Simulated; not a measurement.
# Band extrema and thermoelectric coefficients of NaCl

Aim: where do the bands of NaCl have their extrema, how heavy are electrons and holes, and what Seebeck coefficient follows?

Method: DFT PBE, scalar-relativistic, plane waves, PAW.

The database entry behind the starting cell differs from later determinations by our own check (an axis about 0.4 % short against later determinations), so it need not match the best structure at ambient conditions.

## 1. Set-up

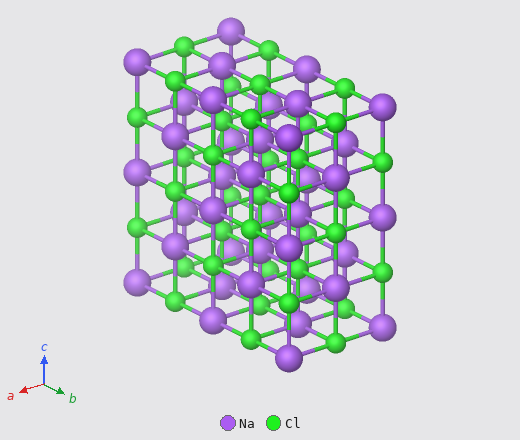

The cell as given, from a free direction (sodium purple, chlorine green). 1×2×2 cells are drawn. This picture shows the conventional cell, with its axes. Some periodic images of atoms are drawn too.

## 2. A first look on a coarse mesh

A cheap first run: it tells metal from semiconductor and sets the mesh and the occupations of what follows.

Input file input.yaml:

```yaml
crystal:
  lattice:
    - [0.0, 2.81, 2.81]
    - [2.81, 0.0, 2.81]
    - [2.81, 2.81, 0.0]
  atoms:
    - { symbol: Na, position: [0.0, 0.0, 0.0] }
    - { symbol: Cl, position: [0.5, 0.5, 0.5] }
kpoints:
  mp_grid: { grid: [6, 6, 6] }
hamiltonian:
  xc: pbe
scf:
  occupations: { method: gaussian, width: 0.05 }
output:
  forces: true
  stress: true
  eigenvalues: true
```

Started as:

```bash
> dft run input.yaml --threads 8 --pin off --max-ram 16384MiB --backend cpu --events-out ev --progress --plain --runs-dir out
```

Numbers of over 12 decimals in the logs are rounded to 6 here.

Output:

```text
Engine: dft, aarch64-unknown-linux-gnu
Pseudopotentials: kind: paw
Pseudopotential: Na, paw, valence charge 9, recommended cutoff 420 eV (normal), Na.paw
Pseudopotential: Cl, paw, valence charge 7, recommended cutoff 420 eV (normal), Cl.paw
Functional definition: PBE
  parameter kappa = 0.804
  parameter beta = 0.066725
  exchange = pbe_x(kappa = kappa, mu = beta*pi^2/3)
  correlation = pbe_c(beta = beta)
Crystal: 2 atoms, lattice volume = 44.376 Å³
Basis set: ecut = 420 eV, 893 PW (Γ), exchange–correlation on 54×54×54 points (8 copies of the dense FFT grid, shifted against one another)
Bands: 12, of which v1, the nominal top of the filled ones, is band 8 counted from 1 (7 counted from 0)
Symmetry: 48 space group operations
Space group: Fm-3m (ITA 225), of the structure as read, at distance tolerance 3.5e-5 Å
k-points: 16 of 216
Non-local potential: Na, projectors of the file, l = 0: 3, l = 1: 2, l = 2: 1
Non-local potential: Cl, projectors of the file, l = 0: 2, l = 1: 2, l = 2: 2
PAW form: soft (Blöchl's): semilocal exchange-correlation on the pseudo side does not see the compensation charge
PAW one-centre angular grid: Na, 110 points (default); XC on 64 Gauss nodes
PAW one-centre angular grid: Cl, 110 points (default); XC on 64 Gauss nodes
Initial density: superposition of atomic densities (neutral atoms: chi_scale 0, normalization atom), corrected by the library's trained network
Initial wavefunctions: pseudopotential atomic-orbital guess
Functional: x = pbe(κ = 0.804, μ = 0.219515), c = pbe(β = 0.066725)
SCF iter   1: F=—  HF=-2569.549359 eV  |F-HF|=—  |Δ(HF+E_count)|=         —  Δρ=9.92e-4  dr2=5.98e-4  ethr=1.77e-3  ⟨swp⟩=5.8  Hψ=1132  notcnv=0
preconditioner: auto → none  [insulator: Δε(μ)=5.147 eV  Ē_g=20.974 eV  σ=0.050 eV  W_gap=1.00  n_scr=14 (ndim 8)  ℏωp=20.9 eV  f_vac=0.032  D(μ)=0.00/eV (n_scr^D=0)  ε∞_Penn≈2.0]
SCF iter   2: F=—  HF=-2569.549519 eV  |F-HF|=—  |Δ(HF+E_count)|=   1.61e-4  Δρ=1.10e-3  dr2=8.00e-4  ethr=3.74e-6  ⟨swp⟩=2.0  Hψ=432  notcnv=0
SCF iter   3: F=—  HF=-2569.549304 eV  |F-HF|=—  |Δ(HF+E_count)|=   2.16e-4  Δρ=5.46e-4  dr2=2.04e-4  ethr=3.74e-6  ⟨swp⟩=2.0  Hψ=229  notcnv=0
SCF iter   4: F=—  HF=-2569.549242 eV  |F-HF|=—  |Δ(HF+E_count)|=   6.16e-5  Δρ=2.14e-4  dr2=3.23e-5  ethr=1.28e-6  ⟨swp⟩=2.0  Hψ=218  notcnv=0
SCF iter   5: F=—  HF=-2569.549270 eV  |F-HF|=—  |Δ(HF+E_count)|=   2.80e-5  Δρ=4.63e-5  dr2=1.43e-6  ethr=2.02e-7  ⟨swp⟩=2.0  Hψ=249  notcnv=0
SCF iter   6: F=—  HF=-2569.549270 eV  |F-HF|=—  |Δ(HF+E_count)|=   2.99e-7  Δρ=2.44e-5  dr2=4.13e-7  ethr=8.95e-9  ⟨swp⟩=1.3  Hψ=212  notcnv=0
SCF iter   7: F=-2569.549269 eV  HF=-2569.549269 eV  |F-HF|=1.95e-8  |Δ(HF+E_count)|=   1.29e-7  Δρ=6.42e-6  dr2=2.65e-8  ethr=6.25e-10  ⟨swp⟩=2.9  Hψ=655  notcnv=0
SCF 1 converged in 7 iterations: F = -2569.549269 eV  dr2 = 2.65e-8
  greatest PAW one-centre occupation: 0.999 electrons in one spin orbital (limit 2), on the Na atom at site 0 (counted from 0), in its partial waves of l = 0
SCF converged after 7 iterations
Free energy (F): -2569.549269 eV
Harris-Foulkes:  -2569.549269 eV  (|F-HF|=1.95e-8)
Internal energy: -2569.549269 eV  (E = F + TS)
E sigma→0 (E₀):  -2569.549269 eV
Fermi energy:    3.761213 eV
--- Per-component energies (eV) ---
  E_band       = -233.296909
  E_kinetic    = 283.216931
  E_local      = -1524.497313  (includes V_loc(G=0)·N_el)
  E_nonlocal   = 143.599255
  E_hartree    = 537.303144
  E_xc         = -147.141280
  E_vxc        = -173.452637  (∫ρ·V_xc dr)
  E_paw        = -922.544916  (= ΣΔE_a)
  E_vpaw       = -36.772531  (= ΣTr[D̂ρ^β])
  E_aug_tail   = 0.000067  (compensation charges beyond the density's cutoff)
  E_ewald      = -939.485157
  E_smearing   = -0.000000  (= −TS)
  E_closure    = -0.000000  (closes the sum)
  Σ components = -2569.549269   (vs F -2569.549269, Δ=0.00e0)
--- Forces (eV/Å), atoms counted from 1 ---
  atom   1  Na    -0.00000000     0.00000000    -0.00000000
  atom   2  Cl     0.00000000     0.00000000    -0.00000000
  max |Σ_I F_I| component: 5.54e-30 eV/Å
--- Stress (GPa, compression-positive) ---
        1.044565      -0.000000       0.000000
        0.000000       1.044565      -0.000000
       -0.000000       0.000000       1.044565
  P = ⅓ Tr σ = 1.0446 GPa (10.446 kbar)
--- Band table (eV; the first three rows and the last of 16) ---
  k-point 0: bands = [... 4 lower, -11.4937, 1.1865, 1.1865, 1.1865, 6.3354, 12.2296, 12.2296, 12.2296]
  k-point 1: bands = [... 4 lower, -11.4112, 0.5772, 1.1161, 1.1161, 7.1537, 11.4754, 12.5108, 12.5108]
  k-point 2: bands = [... 4 lower, -11.2391, -0.3668, 0.9820, 0.9820, 8.2612, 11.2982, 12.3256, 12.3256]
  k-point 15: bands = [... 4 lower, -11.0873, -0.2711, 0.2614, 0.4603, 9.5845, 10.0589, 11.7200, 13.2577]
```

Wall time 0.41 s (8 threads of Arm Neoverse N1, shared host); peak memory 0.35 GiB; 1.6 s of CPU time.

The column dr2 measures how far the density is from self-consistency, as an energy; F and HF (Harris–Foulkes) agree once it is small.

Numbers from this step:

```
free energy                         : -2569.5493 eV
pressure                            : 1.045 GPa
energy per atom                     : -1284.7746 eV
volume per atom                     : 22.19 Å³
VBM k                               : 0, 0, 0
CBM k                               : 0, 0, 0
gap on the ground-state mesh        : 5.149 eV
direct gap on the ground-state mesh : 5.149 eV
```

The cell starts compressed (1.0 GPa), and the mesh shows a gap of 5.15 eV.

## 3. The cell as tabulated

The cell keeps its given size, so that the results do not carry the functional's error in volume. Symmetry or small forces leave the ions in place.

input.yaml, the sections that differ from step 2:

```yaml
kpoints:
  mp_grid: { grid: [8, 8, 8] }
scf:
  occupations: { method: gaussian, width: 0.02 }
output:
  forces: true
  stress: true
  eigenvalues: true
  populations: true
  write_density: true
  write_potential: true
  elf: true
  volumetric_format: npy
# crystal, hamiltonian: as in step 2
```

Output:

```text
[...]
Crystal: 2 atoms, lattice volume = 44.376 Å³
Basis set: ecut = 420 eV, 893 PW (Γ), exchange–correlation on 54×54×54 points (8 copies of the dense FFT grid, shifted against one another)
Bands: 12, of which v1, the nominal top of the filled ones, is band 8 counted from 1 (7 counted from 0)
Symmetry: 48 space group operations
[...]
k-points: 29 of 512
[...]
SCF iter   1: F=—  HF=-2569.549421 eV  |F-HF|=—  |Δ(HF+E_count)|=         —  Δρ=9.60e-4  dr2=5.72e-4  ethr=1.77e-3  ⟨swp⟩=6.0  Hψ=2055  notcnv=0
[...]
SCF iter   7: F=-2569.549294 eV  HF=-2569.549294 eV  |F-HF|=3.30e-8  |Δ(HF+E_count)|=   8.12e-8  Δρ=8.05e-6  dr2=4.53e-8  ethr=6.25e-10  ⟨swp⟩=8.2  Hψ=1759  notcnv=0
SCF 1 converged in 7 iterations: F = -2569.549294 eV  dr2 = 4.53e-8
[...]
SCF converged after 7 iterations
Free energy (F): -2569.549294 eV
[...]
Internal energy: -2569.549294 eV  (E = F + TS)
E sigma→0 (E₀):  -2569.549294 eV
Fermi energy:    3.760994 eV
[...]
--- Stress (GPa, compression-positive) ---
        1.044113       0.000000       0.000000
       -0.000000       1.044113      -0.000000
       -0.000000       0.000000       1.044113
  P = ⅓ Tr σ = 1.0441 GPa (10.441 kbar)
--- Band table (eV; the first three rows and the last of 29) ---
  k-point 0: bands = [... 4 lower, -11.4937, 1.1865, 1.1865, 1.1865, 6.3354, 12.2296, 12.2296, 12.2296]
  k-point 1: bands = [... 4 lower, -11.4457, 0.8126, 1.1450, 1.1450, 6.8351, 11.7129, 12.4212, 12.4212]
  k-point 2: bands = [... 4 lower, -11.3264, 0.0741, 1.0480, 1.0480, 7.8096, 11.1869, 12.5117, 12.5117]
  k-point 28: bands = [... 4 lower, -11.0830, -0.0193, -0.0193, 0.4215, 10.0275, 10.8855, 10.8855, 12.5501]
--- Löwdin populations: 2 sites ---
  site symbol       q [e]
     0     Na      8.3003
     1     Cl      7.6634
  spilling = 0.002270 (of n_electrons = 16.000000)
```

Run time: 0.57 s. Hardware: 8 threads; peak memory 0.38 GiB; 2.6 s of CPU time.

This step gave:

```yaml
pressure: 1.044 GPa
```

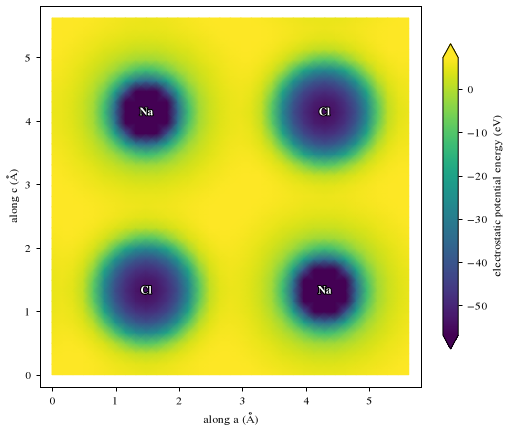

Electrostatic potential energy in the ac plane of the conventional cell at fractional y = 0.000, with atoms of Na and Cl within 0.2 Å of it. With pseudopotentials it is smooth inside the atoms' cores, unlike the true potential. The map starts off the cell's origin, so that atoms lie inside it.

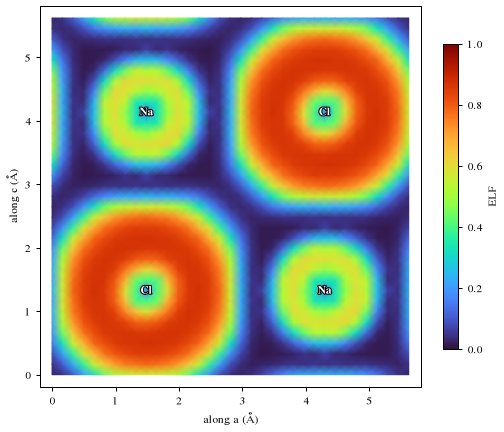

ELF in the ac plane of the conventional cell at fractional y = 0.000, with atoms of Na and Cl within 0.2 Å of it. It is the smooth field of the valence electrons, not physical close to the nuclei. The map starts off the cell's origin, so that atoms lie inside it.

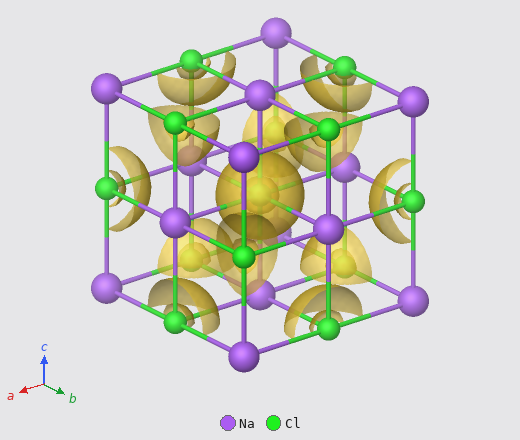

Surface of ELF = 0.79.

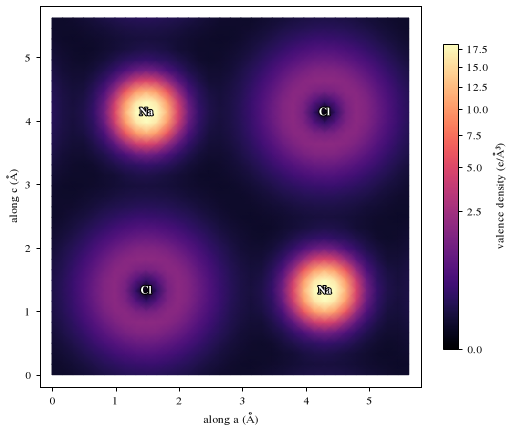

Valence density in the ac plane of the conventional cell at fractional y = 0.000, with atoms of Na and Cl within 0.2 Å of it. It is the smooth field of the valence electrons, not physical close to the nuclei. The map starts off the cell's origin, so that atoms lie inside it. The colour scale is stretched toward low values.

The run ends at a pressure of 1.04 GPa.

## 4. Band mesh and path

Transport needs the bands over the whole zone. They are solved at fixed density on 16×16×16 points, with empty bands.

input.yaml, the sections that differ from step 3:

```yaml
kpoints:
  mp_grid: { grid: [8, 8, 8] }
  band_path:
    path:
      - [[0.0, 0.0, 0.0], [0.5, 0.0, 0.5], [0.625, 0.25, 0.625]]
      - [[0.375, 0.375, 0.75], [0.0, 0.0, 0.0], [0.5, 0.5, 0.5], [0.5, 0.25, 0.75], [0.5, 0.0, 0.5]]
    npoints: 8
scf:
  occupations: { method: gaussian, width: 0.01 }
  n_extra_bands: 8
output:
  eigenvalues: true
  boltztrap: { nscf_kmesh: [16, 16, 16] }
checkpoint:
  read: start.run
  write: ck
  compress: false
  write_wavefunctions: false
  write_every: 100000
# crystal, hamiltonian: as in step 3
```

Output:

```text
Warning: checkpoint.read: basis.xc_grid differs: saved 2, current 1 (points along each axis for each point of the dense box; where the key is left out runs that use forces, runs that use the stress, dielectric runs by a finite field, finite-displacement phonons, runs of phonons.displacement_patterns under a GGA or a meta-GGA, phonons by method: dfpt, dielectric runs by the response, runs on support functions, runs on [...]
[...]
Crystal: 2 atoms, lattice volume = 44.376 Å³
Basis set: ecut = 420 eV, 893 PW (Γ)
Bands: 16, of which v1, the nominal top of the filled ones, is band 8 counted from 1 (7 counted from 0)
Symmetry: 48 space group operations
[...]
k-points: 29 of 512
[...]
iter 1 solved again at ethr=3.34e-6 eV; its pass at ethr=3.10e-3 eV (dr2=5.35e-4 eV) is discarded
SCF iter   1: F=—  HF=-2569.549269 eV  |F-HF|=—  |Δ(HF+E_count)|=         —  Δρ=7.49e-6  dr2=1.62e-8  ethr=3.34e-6  ⟨swp⟩=3.5  Hψ=3757  notcnv=0
eigensolver tolerance schedule: the retry pair's looser diagonalisation over-reported the residual by 32996.65 of it (diagonalisation noise at an unbounded share of the residual, at the tolerance the schedule requests for it); recorded, not acted on — ethr = c·dr2/N_el stays at c = 1.0e-1
[...]
SCF iter   2: F=—  HF=-2569.549272 eV  |F-HF|=—  |Δ(HF+E_count)|=   3.12e-6  Δρ=2.96e-6  dr2=4.62e-9  ethr=1.01e-10  ⟨swp⟩=4.3  Hψ=1529  notcnv=0
SCF iter   3: F=-2569.549272 eV  HF=-2569.549272 eV  |F-HF|=1.54e-10  |Δ(HF+E_count)|=   1.05e-9  Δρ=1.43e-6  dr2=7.83e-10  ethr=2.89e-11  ⟨swp⟩=1.0  Hψ=1160  notcnv=0
SCF 1 converged in 3 iterations: F = -2569.549272 eV  dr2 = 7.83e-10
[...]
NSCF: frozen V_eff on 50 k-points
[...]
SCF converged after 3 iterations
Free energy (F): -2569.549272 eV
[...]
Internal energy: -2569.549272 eV  (E = F + TS)
E sigma→0 (E₀):  -2569.549272 eV
Fermi energy:    3.760876 eV
[...]
--- Band table (eV; the first three rows and the last of 29) ---
  k-point 0: bands = [... 4 lower, -11.4939, 1.1864, 1.1864, 1.1864, 6.3353, 12.2295, 12.2295, 12.2295, ... 4 higher]
  k-point 1: bands = [... 4 lower, -11.4458, 0.8125, 1.1449, 1.1449, 6.8351, 11.7129, 12.4212, 12.4212, ... 4 higher]
  k-point 2: bands = [... 4 lower, -11.3266, 0.0740, 1.0479, 1.0479, 7.8095, 11.1868, 12.5118, 12.5118, ... 4 higher]
  k-point 28: bands = [... 4 lower, -11.0832, -0.0194, -0.0194, 0.4214, 10.0276, 10.8854, 10.8854, 12.5502, ... 4 higher]
```

Run time: 1.2 s. Hardware: 8 threads; peak memory 0.36 GiB; 7.2 s of CPU time.

Electronic bands along the path, in eV, zero at the Fermi level of the run; v1 is the highest filled band, c1 the lowest empty one:

```tsv
point	v3	v2	v1	c1	c2
Γ	-2.57	-2.57	-2.57	2.57	8.47
X	-4.26	-3.18	-3.18	4.97	5.46
U	-4.00	-3.71	-3.08	5.66	6.46
jump to K	-4.00	-3.71	-3.08	5.66	6.46
Γ	-2.57	-2.57	-2.57	2.57	8.47
L	-4.53	-2.84	-2.84	4.70	8.14
W	-3.78	-3.78	-3.34	6.27	7.12
X	-4.26	-3.18	-3.18	4.97	5.46
```

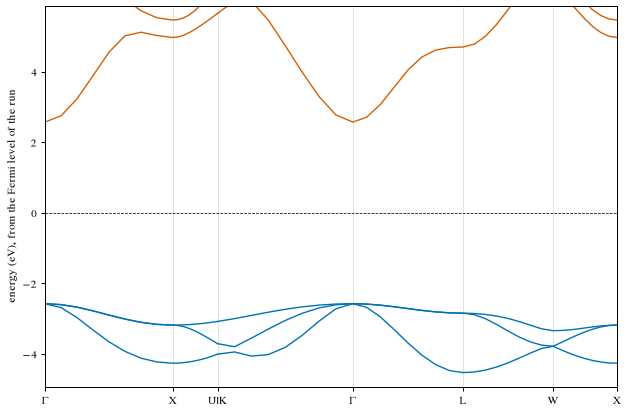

Electronic bands along the path; lines of filled and empty bands in two colours.

On this path the gap is direct, 5.15 eV, with the valence top at Γ and the conduction bottom at Γ.

## 5. Effective masses

The curvature is taken from levels at small steps around each extremum, in 13 directions and at two step lengths.

input.yaml, the sections that differ from step 4:

```yaml
kpoints:
  mp_grid: { grid: [8, 8, 8] }
output:
  eigenvalues: true
  eigenstates:
    kpoints:
      - [0.0, 0.0, 0.0]
      - [0.0, 0.003577803, 0.003577803]
      - [0.003577803, 0.0, 0.003577803]
      - [0.003577803, 0.003577803, 0.0]
      - [0.002529889, 0.002529889, 0.005059778]
      - [-0.002529889, 0.002529889, 0.0]
      - [0.002529889, 0.005059778, 0.002529889]
      - [-0.002529889, 0.0, 0.002529889]
      [... 98 more points cut here ...]
# crystal, hamiltonian, scf, checkpoint: as in step 4
```

Output:

```text
[...]
Crystal: 2 atoms, lattice volume = 44.376 Å³
Basis set: ecut = 420 eV, 893 PW (Γ)
Bands: 16, of which v1, the nominal top of the filled ones, is band 8 counted from 1 (7 counted from 0)
Symmetry: 48 space group operations
[...]
k-points: 29 of 512
[...]
SCF iter   3: F=-2569.549272 eV  HF=-2569.549272 eV  |F-HF|=1.54e-10  |Δ(HF+E_count)|=   1.05e-9  Δρ=1.43e-6  dr2=7.83e-10  ethr=2.89e-11  ⟨swp⟩=1.0  Hψ=1160  notcnv=0
SCF 1 converged in 3 iterations: F = -2569.549272 eV  dr2 = 7.83e-10
[...]
SCF converged after 3 iterations
Free energy (F): -2569.549272 eV
[...]
Internal energy: -2569.549272 eV  (E = F + TS)
E sigma→0 (E₀):  -2569.549272 eV
Fermi energy:    3.760876 eV
[...]
--- Band table (eV; the first three rows and the last of 29) ---
  k-point 0: bands = [... 4 lower, -11.4939, 1.1864, 1.1864, 1.1864, 6.3353, 12.2295, 12.2295, 12.2295, ... 4 higher]
  k-point 1: bands = [... 4 lower, -11.4458, 0.8125, 1.1449, 1.1449, 6.8351, 11.7129, 12.4212, 12.4212, ... 4 higher]
  k-point 2: bands = [... 4 lower, -11.3266, 0.0740, 1.0479, 1.0479, 7.8095, 11.1868, 12.5118, 12.5118, ... 4 higher]
  k-point 28: bands = [... 4 lower, -11.0832, -0.0194, -0.0194, 0.4214, 10.0276, 10.8854, 10.8854, 12.5502, ... 4 higher]
```

The job ended after 0.98 s (8 threads; peak memory 0.36 GiB).

This step gave:

| Property | Result |
| --- | --- |
| gap | 5.149 eV |
| least direct gap at the extrema | 5.149 eV |

Principal masses from central differences at 0.008 and 0.03 1/Å; none where several bands meet, where no mass tensor could be fitted or where the gap at the point is too small for a parabola. Band extrema:

```tsv
band	point	k1	k2	k3	valleys in the zone	degeneracy	E - E_VBM (eV)	direct gap there (eV)	m1 (m_e)	m2 (m_e)	m3 (m_e)	DOS mass of one valley (m_e)	conductivity mass (m_e)	non-parabolicity (1/eV)
conduction	Γ	0	0	0	1	1	5.149	5.149	0.398	0.398	0.398	0.398	0.398	-
valence	Γ	0	0	0	1	3	0	5.149	-	-	-	-	-	-
```

Cartesian directions of the cell. Directional masses, by row:

```tsv
band	point	branch from the edge	offset from the edge (eV)	m along 100 (m_e)	m along 010 (m_e)	m along 001 (m_e)	m along 110 (m_e)	m along 101 (m_e)	m along 011 (m_e)	m along 111 (m_e)
conduction	Γ	1	0	0.398	0.398	0.398	0.398	0.398	0.398	0.398
valence	Γ	1	0	2.8	2.8	2.8	8.5	8.5	8.5	5.06
valence	Γ	2	0	2.8	2.8	2.8	2.79	2.79	2.79	5.06
valence	Γ	3	0	0.631	0.631	0.631	0.547	0.547	0.547	0.524
```

Band alignment, in eV, zero at the valence-band maximum:

```tsv
	energy (eV)
conduction Γ	5.15
valence Γ	0.00
valence Γ	0.00
valence Γ	0.00
```

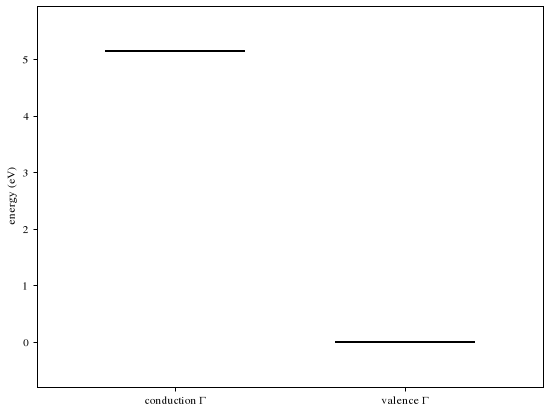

Band alignment.

The refined gap is 5.149 eV, within a few meV of the value on the ground-state mesh. The valence top is threefold here, which spin–orbit coupling would split.

(Part 1 of 2 ends here.)

[Launcher and loader lines and one remark on files are left out of these logs.]

[Logs are printed without paths, hosts, clocks, repeated set-up lines and the standing remarks that a program may print on its own settings, such as how far it seeks lower states.]

[Hosts, paths, dates, database ids (printed as entryN), source tags and the programs' standing remarks are cut or masked in the printed files.]
